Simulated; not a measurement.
# VRu (Pm-3m): following an unstable mode

Which phase does VRu (Pm-3m) fall into along its unstable mode, and how much energy does it gain?

Calculated with an electronic-structure code; DFT PBEsol, scalar-relativistic, plane waves, PAW; PAW set soft_1.

## (1) The structure

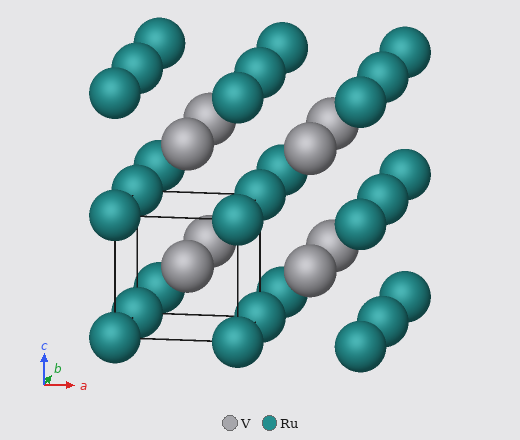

The starting structure, seen slightly off an axis (vanadium grey, ruthenium teal). 2×2×2 cells are drawn. Some periodic images of atoms are drawn too.

As a file:

```cif
data_structure
_symmetry_space_group_name_H-M 'Pm-3m'
_symmetry_Int_Tables_number 221
_cell_length_a 2.9712
_cell_length_b 2.9712
_cell_length_c 2.9712
_cell_angle_alpha 90.000
_cell_angle_beta 90.000
_cell_angle_gamma 90.000
_cell_volume 26.23
loop_
_atom_site_label
_atom_site_type_symbol
_atom_site_symmetry_multiplicity
_atom_site_Wyckoff_symbol
_atom_site_fract_x
_atom_site_fract_y
_atom_site_fract_z
_atom_site_occupancy
V1 V 1 b 0.50000 0.50000 0.50000 1
Ru1 Ru 1 a 0.00000 0.00000 0.00000 1
```

## (2) Phonons on a q mesh

The cell comes from relaxations at this level that are not shown. Stability and thermal properties need the whole zone. Linear response on a 4×4×4 q mesh gives force constants as far as a supercell of that size would.

The input, input.yaml:

```yaml
crystal:
  lattice:
    - [2.9712170202, 0.0, 0.0]
    - [0.0, 2.9712170202, 0.0]
    - [0.0, 0.0, 2.9712170202]
  atoms:
    - { symbol: V, position: [0.5, 0.5, 0.5] }
    - { symbol: Ru, position: [0.0, 0.0, 0.0] }
kpoints:
  mp_grid: { grid: [16, 16, 16] }
hamiltonian:
  xc: pbesol
  pseudopotentials: { kind: paw, paw: { folder: soft_1 }, xc_functional: pbe }
scf:
  occupations: { method: gaussian, width: 0.15 }
output:
  eigenvalues: true
phonons:
  method: dfpt
  qmesh: [4, 4, 4]
  temperatures: { t_max: 1000, t_step: 50 }
  qpath:
    path:
      - [[0.0, 0.0, 0.0], [0.0, 0.5, 0.0], [0.5, 0.5, 0.0], [0.0, 0.0, 0.0], [0.5, 0.5, 0.5], [0.0, 0.5, 0.0]]
      - [[0.5, 0.5, 0.5], [0.5, 0.5, 0.0]]
    npoints: 10
```

Started as:

```sh
$ dft run input.yaml --threads 4 --pin off --max-ram 10240MiB --backend cpu --events-out ev --progress --plain --runs-dir out
```

Numbers of over 12 decimals in the logs are rounded to 6 here.

Output:

```text
Engine: dft, aarch64-unknown-linux-gnu
Pseudopotentials: kind: paw
Pseudopotential: V, paw, valence charge 13, recommended cutoff 420 eV (normal), soft_1/V.paw
Pseudopotential: Ru, paw, valence charge 16, recommended cutoff 420 eV (normal), soft_1/Ru.paw
Functional definition: PBEsol
  exchange = pbesol_x
  correlation = pbesol_c
Crystal: 2 atoms, lattice volume = 26.230 Å³
Basis set: ecut = 420 eV, 485 PW (Γ), exchange–correlation on 40×40×40 points (8 copies of the dense FFT grid, shifted against one another)
Bands: 19, of which v1, the nominal top of the filled ones, is band 15 counted from 1 (14 counted from 0)
Symmetry: 48 space group operations
k-points: 165 of 4096
Non-local potential: V, projectors of the file, l = 0: 3, l = 1: 2, l = 2: 3, l = 3: 1
Non-local potential: Ru, projectors of the file, l = 0: 3, l = 1: 2, l = 2: 2, l = 3: 1
PAW form: soft (Blöchl's): semilocal exchange-correlation on the pseudo side does not see the compensation charge
PAW frozen core: V, regenerated for the run's functional, and the local potential with it (the file was generated under x = pbe(κ = 0.804, μ = 0.219515), c = pbe(β = 0.066725))
PAW frozen core: Ru, regenerated for the run's functional, and the local potential with it (the file was generated under x = pbe(κ = 0.804, μ = 0.219515), c = pbe(β = 0.066725))
PAW one-centre angular grid: V, 590 points (default); XC on 64 Gauss nodes
PAW one-centre angular grid: Ru, 590 points (default); XC on 64 Gauss nodes
Initial density: superposition of atomic densities (chi_scale 0.1, normalization cell, long waves kept (reshape's long-wave potential 0.00 eV rms))
Initial wavefunctions: pseudopotential atomic-orbital guess
Functional: x = pbesol(κ = 0.804, μ = 0.123457), c = pbesol(β = 0.046)
SCF iter   1: F=—  HF=-8707.684047 eV  |F-HF|=—  |Δ(HF+E_count)|=         —  Δρ=3.70e-1  dr2=5.68e1  ethr=3.10e-3  ⟨swp⟩=4.9  Hψ=12612  notcnv=0
preconditioner: auto → none  [metal: Δε(μ)=0.029 eV  Ē_g=4.818 eV  σ=0.150 eV  W_gap=0.11  n_scr=6 (ndim 8)  ℏωp=26.1 eV  f_vac=0.000  D(μ)=2.35/eV (n_scr^D=26)  sad-step TF]
SCF iter   2: F=—  HF=-8705.354605 eV  |F-HF|=—  |Δ(HF+E_count)|=    2.33e0  Δρ=3.17e-1  dr2=4.13e1  ethr=3.10e-3  ⟨swp⟩=2.4  Hψ=7307  notcnv=0  defer=2
SCF iter   3: F=—  HF=-8702.502394 eV  |F-HF|=—  |Δ(HF+E_count)|=    2.85e0  Δρ=5.70e-2  dr2=1.08e0  ethr=3.10e-3  ⟨swp⟩=3.0  Hψ=7144  notcnv=0  defer=2
SCF iter   4: F=—  HF=-8702.296090 eV  |F-HF|=—  |Δ(HF+E_count)|=   2.06e-1  Δρ=1.84e-2  dr2=5.68e-2  ethr=3.10e-3  ⟨swp⟩=2.7  Hψ=6544  notcnv=0  defer=2
SCF iter   5: F=—  HF=-8702.293421 eV  |F-HF|=—  |Δ(HF+E_count)|=   2.67e-3  Δρ=1.02e-2  dr2=3.71e-2  ethr=1.96e-4  ⟨swp⟩=2.0  Hψ=6286  notcnv=0  defer=1
SCF iter   6: F=—  HF=-8702.290381 eV  |F-HF|=—  |Δ(HF+E_count)|=   3.04e-3  Δρ=4.44e-3  dr2=7.69e-3  ethr=1.28e-4  ⟨swp⟩=1.0  Hψ=3141  notcnv=0  defer=1
SCF iter   7: F=—  HF=-8702.289748 eV  |F-HF|=—  |Δ(HF+E_count)|=   6.33e-4  Δρ=1.42e-3  dr2=7.82e-4  ethr=2.65e-5  ⟨swp⟩=1.0  Hψ=3135  notcnv=0  defer=1
SCF iter   8: F=—  HF=-8702.289686 eV  |F-HF|=—  |Δ(HF+E_count)|=   6.19e-5  Δρ=2.34e-4  dr2=1.91e-5  ethr=2.70e-6  ⟨swp⟩=1.1  Hψ=3147  notcnv=0  defer=1
SCF iter   9: F=—  HF=-8702.289686 eV  |F-HF|=—  |Δ(HF+E_count)|=   3.18e-7  Δρ=2.84e-5  dr2=1.43e-7  ethr=6.59e-8  ⟨swp⟩=2.1  Hψ=3792  notcnv=0  defer=1
SCF iter  10: F=—  HF=-8702.289689 eV  |F-HF|=—  |Δ(HF+E_count)|=   2.88e-6  Δρ=1.13e-5  dr2=3.53e-8  ethr=4.92e-10  ⟨swp⟩=2.4  Hψ=5271  notcnv=0  defer=2
SCF iter  11: F=—  HF=-8702.289689 eV  |F-HF|=—  |Δ(HF+E_count)|=   5.52e-9  Δρ=4.15e-7  dr2=5.94e-11  ethr=1.22e-10  ⟨swp⟩=2.3  Hψ=4262  notcnv=0  defer=2
SCF iter  12: F=-8702.289689 eV  HF=-8702.289689 eV  |F-HF|=0.00e0  |Δ(HF+E_count)|=  9.09e-12  Δρ=4.70e-8  dr2=2.29e-13  ethr=1.00e-12  ⟨swp⟩=5.2  Hψ=12282  notcnv=0
the search or the solves at the SCF's close seem to have found levels that the self-consistency loop had missed (the run counts 4). By its estimate they hold under 1e-12 electrons; where the run keeps them, the occupations were computed again with them
SCF 1 converged in 12 iterations: F = -8702.289689 eV  dr2 = 2.29e-13
  greatest PAW one-centre occupation: 1.000 electrons in one spin orbital (limit 2), on the V atom at site 0 (counted from 0), in its partial waves of l = 0
phonons: the bands overlap, so this run is a metal and interpolates without the dipole-dipole term. If the crystal is really an insulator or semiconductor, its LO-TO splitting is missing
NSCF: frozen V_eff on 165 k-points
NSCF: frozen V_eff on 405 k-points
DFPT response loops at q = (0, 0, 0) (fractional): preconditioner auto → Kerker (q_TF=auto, 2.774 Å⁻¹) (partly filled bands, converged f_vac=0.000); β = 1.00, the filter's whole step (`scf.mixing.beta` (0.50) is not read by the response loops under this deck's `scf.mixing.preconditioner`; to damp them name `kerker` or `kerker_dos`, under which they read `scf.mixing.beta`, and type it under 1.00, their step now; both keys bind the ground state too); Broyden in place of MSR1
NSCF: frozen V_eff on 2592 k-points
DFPT response loops at q = (0, 0, 0.25) (fractional): mixed as the last ones told, above
NSCF: frozen V_eff on 1458 k-points
DFPT response loops at q = (0, 0, -0.5) (fractional): mixed as the last ones told, above
NSCF: frozen V_eff on 4608 k-points
DFPT response loops at q = (0, 0.25, 0.25) (fractional): mixed as the last ones told, above
NSCF: frozen V_eff on 2592 k-points
DFPT response loops at q = (0, 0.25, -0.5) (fractional): mixed as the last ones told, above
NSCF: frozen V_eff on 1458 k-points
DFPT response loops at q = (0, -0.5, -0.5) (fractional): mixed as the last ones told, above
NSCF: frozen V_eff on 4352 k-points
DFPT response loops at q = (0.25, 0.25, 0.25) (fractional): mixed as the last ones told, above
NSCF: frozen V_eff on 4608 k-points
DFPT response loops at q = (0.25, 0.25, -0.5) (fractional): mixed as the last ones told, above
NSCF: frozen V_eff on 2592 k-points
DFPT response loops at q = (0.25, -0.5, -0.5) (fractional): mixed as the last ones told, above
NSCF: frozen V_eff on 810 k-points
DFPT response loops at q = (-0.5, -0.5, -0.5) (fractional): mixed as the last ones told, above
SCF converged after 12 iterations
Free energy (F): -8702.289689 eV
Harris-Foulkes:  -8702.289689 eV  (|F-HF|=0.00e0)
Internal energy: -8702.255113 eV  (E = F + TS)
E sigma→0 (E₀):  -8702.272401 eV
Entropy (-TS):   -0.034576 eV (-17.288 meV/atom)
Fermi energy:    21.266056 eV
--- Per-component energies (eV) ---
  E_band       = -193.712447
  E_kinetic    = 756.649519
  E_local      = -2216.770153  (includes V_loc(G=0)·N_el)
  E_nonlocal   = 496.448720
  E_hartree    = 813.983018
  E_xc         = -284.380005
  E_vxc        = -361.033742  (∫ρ·V_xc dr)
  E_paw        = -4538.194826  (= ΣΔE_a)
  E_vpaw       = -496.974446  (= ΣTr[D̂ρ^β])
  E_aug_tail   = 0.001614  (compensation charges beyond the density's cutoff)
  E_ewald      = -3730.395977
  E_core_change = 0.402976  (= ΣΔE_core)
  E_smearing   = -0.034576  (= −TS)
  E_closure    = 0.000000  (closes the sum)
  Σ components = -8702.289689   (vs F -8702.289689, Δ=0.00e0)
--- Band table (eV; the first three rows and the last of 165) ---
  k-point 0: bands = [... 11 lower, 19.0792, 19.0792, 19.0792, 21.9167, 21.9167, 23.5880, 23.5880, 23.5880]
  k-point 1: bands = [... 11 lower, 19.0675, 19.0675, 19.1103, 21.8403, 21.9446, 23.4397, 23.4397, 23.5415]
  k-point 2: bands = [... 11 lower, 19.0358, 19.0358, 19.2025, 21.6186, 22.0259, 23.0550, 23.0550, 23.4058]
  k-point 164: bands = [... 11 lower, 19.0136, 19.0136, 19.0136, 21.5618, 21.5618, 22.9113, 22.9113, 30.9428]
--- Phonons (Γ-DFPT): 2 representative perturbations + reference (Σ response iterations 6) ---
  ASR residual: 1.876e-5 → 0.000e0 eV/Å²; symmetrization residual: 1.135e-5 eV/Å²
  ASR residual per site (eV/Å²): 4.95e-6 1.88e-5
  Γ frequencies (cm⁻¹): 0.00 0.00 0.00 90.34 90.34 90.34
--- Phonons (arbitrary-q DFPT): 10 irreducible q on the 4×4×4 mesh ---
  q = [0.0000, 0.0000, 0.0000] (star 1, of the zone-centre solve; hermiticity 2.23e-5, symmetrization 1.25e-11): -0.00 0.00 0.00 90.34 90.34 90.34
  q = [0.0000, 0.0000, 0.2500] (star 6, 4 solved perturbations in 4032 linear systems a pass and spin channel, the states on 1296 of 4096 k-point pairs; hermiticity 2.33e-6, symmetrization 1.26e-12): 83.66 83.66 131.27 162.43 162.43 214.05
  q = [0.0000, 0.0000, -0.5000] (star 3, 4 solved perturbations in 2268 linear systems a pass and spin channel, the states on 729 of 4096 k-point pairs; hermiticity 2.93e-8, symmetrization 9.31e-9): 103.43 103.43 173.41 198.04 198.04 241.87
  q = [0.0000, 0.2500, 0.2500] (star 12, 4 solved perturbations in 7056 linear systems a pass and spin channel, the states on 2304 of 4096 k-point pairs; hermiticity 3.56e-6, symmetrization 4.87e-13): 33.38 78.03 100.46 144.77 216.23 223.01
  q = [0.0000, 0.2500, -0.5000] (star 12, 6 solved perturbations on 1296 of 4096 k-point pairs; hermiticity 1.82e-6, symmetrization 2.77e-7): 22.84 60.15 105.83 173.63 251.54 264.97
  q = [0.0000, -0.5000, -0.5000] (star 3, 4 solved perturbations in 2268 linear systems a pass and spin channel, the states on 729 of 4096 k-point pairs; hermiticity 2.30e-7, symmetrization 1.01e-11): 57.62 57.62 81.58 142.66 270.66 270.66
  q = [0.2500, 0.2500, 0.2500] (star 8, 2 solved perturbations on 2176 of 4096 k-point pairs; hermiticity 2.07e-6, symmetrization 3.08e-13): -72.28 87.43 87.43 220.09 220.09 222.45
  q = [0.2500, 0.2500, -0.5000] (star 12, 4 solved perturbations in 7056 linear systems a pass and spin channel, the states on 2304 of 4096 k-point pairs; hermiticity 9.96e-7, symmetrization 8.26e-8): -26.20 62.58 145.02 206.29 229.09 243.84
  q = [0.2500, -0.5000, -0.5000] (star 6, 4 solved perturbations in 4032 linear systems a pass and spin channel, the states on 1296 of 4096 k-point pairs; hermiticity 1.67e-6, symmetrization 4.72e-8): 118.62 118.62 144.93 188.46 252.29 252.29
  q = [-0.5000, -0.5000, -0.5000] (star 1, 2 solved perturbations on 405 of 4096 k-point pairs; hermiticity 4.91e-9, symmetrization 2.46e-9): 187.39 187.39 187.39 191.00 191.00 191.00
  sum rule: each row above includes the acoustic sum rule's correction from the zone centre's row sums; it moved no ω² by more than (0.22 cm⁻¹)²
  mesh force constants: q→R imaginary residual 4.65e-18; ASR residual 1.876e-5 → 0.000e0 eV/Å²; symmetrization residual 4.441e-15 eV/Å²
  interpolated dispersion: 62 rows × 6 modes
  density of states and harmonic sums: on the 24×24×24 q-mesh, interpolated from the force constants of a 4×4×4 supercell (no non-analytic term)
  largest difference from the sums on the solved wave vectors: F 1.98e-2 eV, S 2.76e-5 and C_V 7.84e-6 eV/K
  zero-point energy: 0.054475 eV/cell   skipped modes (ω ≤ 0): 105, of them read as no rigid motion or as one in doubt: 102 (2.691e-1 modes/cell left out, lowest -72.28 cm⁻¹)   left out of the sums: 4.49e-2 of the cell's modes: C_V's classical limit lies that fraction below 3 k_B per atom; for a crystal, a wire or a layer, F and S can be off by more, and a phonons.interpolated_qmesh denser along its periods is the remedy for the sampling
```

The job ended after 7.6 min (4 threads of Arm Neoverse V1, shared host; peak memory 3.1 GiB; 29 min of CPU time).

This step gave:

* volume per atom: 13.12 Å³
* gap on the k-mesh: 0 eV
* sum-rule residual before enforcement: 1.88e-5 eV/Å²
* lowest frequency on the path: -72.28 cm⁻¹
* point group: m-3m
* highest frequency on the path or at a solved wavevector: 270.7 cm⁻¹
* highest optical mode at the zone centre (no LO-TO term): 90.34 cm⁻¹
* lowest optical zone-centre mode: 90.34 cm⁻¹
* lowest mode on the q mesh (acoustic modes at Γ apart): -72.28 cm⁻¹

Frequencies (cm⁻¹) solved at each irreducible wavevector; negative means imaginary. Frequencies by wavevector, by row:

| q in reciprocal lattice units | star | mode 1 | mode 2 | mode 3 | mode 4 | mode 5 | mode 6 |
| --- | --- | --- | --- | --- | --- | --- | --- |
| 0 0 0 | 1 | 0 | 0 | 0 | 90.3 | 90.3 | 90.3 |
| 0 0 0.25 | 6 | 83.7 | 83.7 | 131.3 | 162.4 | 162.4 | 214.1 |
| 0 0 -0.5 | 3 | 103.4 | 103.4 | 173.4 | 198 | 198 | 241.9 |
| 0 0.25 0.25 | 12 | 33.4 | 78 | 100.5 | 144.8 | 216.2 | 223 |
| 0 0.25 -0.5 | 12 | 22.8 | 60.1 | 105.8 | 173.6 | 251.5 | 265 |
| 0 -0.5 -0.5 | 3 | 57.6 | 57.6 | 81.6 | 142.7 | 270.7 | 270.7 |
| 0.25 0.25 0.25 | 8 | -72.3 | 87.4 | 87.4 | 220.1 | 220.1 | 222.4 |
| 0.25 0.25 -0.5 | 12 | -26.2 | 62.6 | 145 | 206.3 | 229.1 | 243.8 |
| 0.25 -0.5 -0.5 | 6 | 118.6 | 118.6 | 144.9 | 188.5 | 252.3 | 252.3 |
| -0.5 -0.5 -0.5 | 1 | 187.4 | 187.4 | 187.4 | 191 | 191 | 191 |

Interpolated from a 4×4×4 q mesh. Phonon branches along the path, in cm⁻¹:

| point | branch 1 | branch 2 | branch 3 | branch 4 | branch 5 | branch 6 |
| --- | --- | --- | --- | --- | --- | --- |
| Γ | 0 | 0 | 0 | 90 | 90 | 90 |
| X | 103 | 103 | 173 | 198 | 198 | 242 |
| M | 58 | 58 | 82 | 143 | 271 | 271 |
| Γ | 0 | 0 | 0 | 90 | 90 | 90 |
| R | 187 | 187 | 187 | 191 | 191 | 191 |
| X | 103 | 103 | 173 | 198 | 198 | 242 |
| jump to R | 187 | 187 | 187 | 191 | 191 | 191 |
| M | 58 | 58 | 82 | 143 | 271 | 271 |

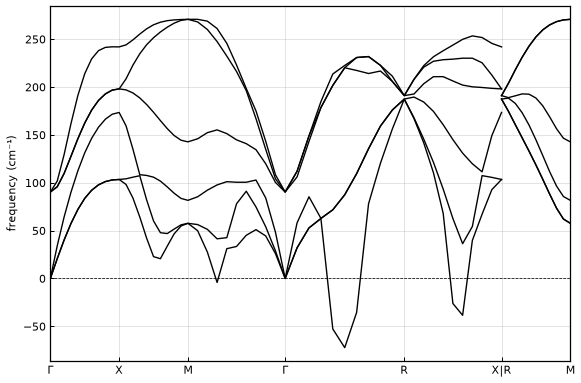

Phonon branches along the path.

Symmetry leaves 10 wavevectors to solve. The lowest mode among them, the acoustic zeros apart, lies at q = (0.25, 0.25, 0.25) and is imaginary, 72.3i cm⁻¹, so the energy falls along it.

## (3) The mode frozen in, largest atomic shift 0 Å

The mode followed lies at q = (0.25, 0.25, -0.5) with frequency 26.2i cm⁻¹, one of the unstable modes though not the softest. At small amplitude the distorted cell has space group no. 63 by a symmetry search on the positions. The undistorted cell that holds it gives the zero of energy on the same k mesh.

System of this step: VRu. Symmetry: Pm-3m, No. 221, cubic system. Conventional cell: a = 2.971 Å, b = 2.971 Å, c = 2.971 Å, α = 90.00°, β = 90.00°, γ = 90.00°. V has 8 Ru at 2.57 Å nearest. Nearest to Ru lie 8 V at 2.57 Å. Farther neighbours are not listed.

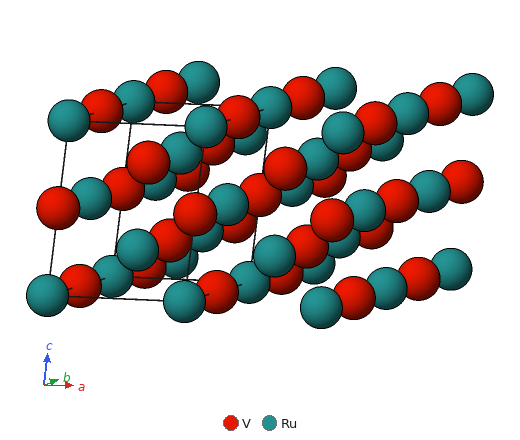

The cell of this step (vanadium red, ruthenium teal). 2×2×1 cells are drawn. Some periodic images of atoms are drawn too.

The input, input.yaml:

```yaml
crystal:
  lattice:
    - [-2.9712170202, 2.9712170202, 0.0]
    - [-2.9712170202, -2.9712170202, -2.9712170202]
    - [-2.9712170202, -2.9712170202, 2.9712170202]
  atoms:
    - { symbol: V, position: [0.5, 0.25, 0.75] }
    - { symbol: V, position: [0.0, 0.0, 0.5] }
    - { symbol: V, position: [0.5, 0.75, 0.25] }
    - { symbol: V, position: [0.0, 0.5, 0.0] }
    - { symbol: Ru, position: [0.0, 0.0, 0.0] }
    - { symbol: Ru, position: [0.5, 0.75, 0.75] }
    - { symbol: Ru, position: [0.0, 0.5, 0.5] }
    - { symbol: Ru, position: [0.5, 0.25, 0.25] }
kpoints:
  mp_grid: { grid: [8, 8, 8] }
hamiltonian:
  xc: pbesol
  pseudopotentials: { kind: paw, paw: { folder: soft_1 }, xc_functional: pbe }
scf:
  occupations: { method: gaussian, width: 0.15 }
output:
  forces: true
  stress: true
  eigenvalues: true
```

Output:

```text
[...]
Crystal: 8 atoms, lattice volume = 104.921 Å³
Basis set: ecut = 420 eV, 2045 PW (Γ), exchange–correlation on 60×72×72 points (8 copies of the dense FFT grid, shifted against one another)
Bands: 70, of which v1, the nominal top of the filled ones, is band 58 counted from 1 (57 counted from 0)
Symmetry: 32 space group operations
[...]
k-points: 105 of 512
[...]
k-point 0: bands = [... 54 lower, 21.4654, 21.5350, 21.5350, 21.5932, 21.8618, 21.8618, 21.9153, 21.9164, ... 8 higher]
  k-point 1: bands = [... 54 lower, 21.0480, 21.4678, 21.4765, 21.6106, 21.6471, 21.7730, 21.8426, 21.9148, ... 8 higher]
  k-point 2: bands = [... 54 lower, 20.2879, 20.7288, 21.3823, 21.5798, 21.6198, 21.6605, 21.7726, 21.8969, ... 8 higher]
  k-point 104: bands = [... 54 lower, 19.5609, 19.5609, 20.3318, 20.3318, 20.8498, 20.8498, 20.8512, 20.8512, ... 8 higher]
[key lines of the parts left out:]
SCF converged after 9 iterations
Free energy (F): -34809.155478 eV
Fermi energy:    21.267141 eV
P = ⅓ Tr σ = 0.0210 GPa (0.210 kbar)
```

The job ended after 16 s (4 threads; peak memory 0.86 GiB).

This run has no spin polarisation, although V can carry a moment.

Numbers from this step:

| Quantity | Value |
| --- | --- |
| pressure | 0.02105 GPa |
| energy from the undistorted cell | 0 meV/atom |

## (4) The mode frozen in, largest atomic shift 0.04 Å

The atoms are moved along the unstable eigenvector, the largest shift by 0.04 Å, with the cell fixed.

input.yaml, the sections that differ from step 3:

```yaml
crystal:
  lattice:
    - [-2.9712170202, 2.9712170202, 0.0]
    - [-2.9712170202, -2.9712170202, -2.9712170202]
    - [-2.9712170202, -2.9712170202, 2.9712170202]
  atoms:
    - { symbol: V, position: [0.5, 0.2547597114, 0.7547597114] }
    - { symbol: V, position: [0.0, -0.0047597114, 0.4952402886] }
    - { symbol: V, position: [0.5, 0.7452402886, 0.2452402886] }
    - { symbol: V, position: [0.0, 0.5047597114, 0.0047597114] }
    - { symbol: Ru, position: [0.0, 0.0036101419, -0.0036101419] }
    - { symbol: Ru, position: [0.5, 0.7536101419, 0.7463898581] }
    - { symbol: Ru, position: [0.0, 0.4963898581, 0.5036101419] }
    - { symbol: Ru, position: [0.5, 0.2463898581, 0.2536101419] }
# kpoints, hamiltonian, scf, output: as in step 3
```

Output:

```text
[...]
Crystal: 8 atoms, lattice volume = 104.921 Å³
Basis set: ecut = 420 eV, 2045 PW (Γ), exchange–correlation on 60×72×72 points (8 copies of the dense FFT grid, shifted against one another)
Bands: 70, of which v1, the nominal top of the filled ones, is band 58 counted from 1 (57 counted from 0)
Symmetry: 8 space group operations
[...]
k-points: 105 of 512
[...]
k-point 0: bands = [... 54 lower, 21.4610, 21.5313, 21.5418, 21.5908, 21.7812, 21.8383, 21.9137, 21.9388, ... 8 higher]
  k-point 1: bands = [... 54 lower, 21.0448, 21.4590, 21.4759, 21.5823, 21.6477, 21.7622, 21.8484, 21.8888, ... 8 higher]
  k-point 2: bands = [... 54 lower, 20.2866, 20.7240, 21.3587, 21.5712, 21.6074, 21.6776, 21.7777, 21.8642, ... 8 higher]
  k-point 104: bands = [... 54 lower, 19.5801, 19.5801, 20.3250, 20.3250, 20.8317, 20.8317, 20.8511, 20.8511, ... 8 higher]
[key lines of the parts left out:]
SCF converged after 9 iterations
Free energy (F): -34809.155586 eV
Fermi energy:    21.257410 eV
P = ⅓ Tr σ = 0.0878 GPa (0.878 kbar)
```

Elapsed: 14 s, on 4 threads; peak memory 0.86 GiB; 55 s of CPU time.

This step gave:

```
pressure                         : 0.08785 GPa
energy from the undistorted cell : -0.151 meV/atom
```

The energy, extrapolated to zero smearing, is -0.15 meV/atom against the undistorted cell.

The run ends at a pressure of 0.09 GPa, with forces up to 0.015 eV/Å.

(Part 1 of 2 ends here.)

[Logs are printed without paths, hosts, clocks, repeated set-up lines and the standing remarks that a program may print on its own settings, such as how far it seeks lower states.]

[Hosts, paths, dates, database ids (printed as entryN), source tags and the programs' standing remarks are cut or masked in the printed files.]
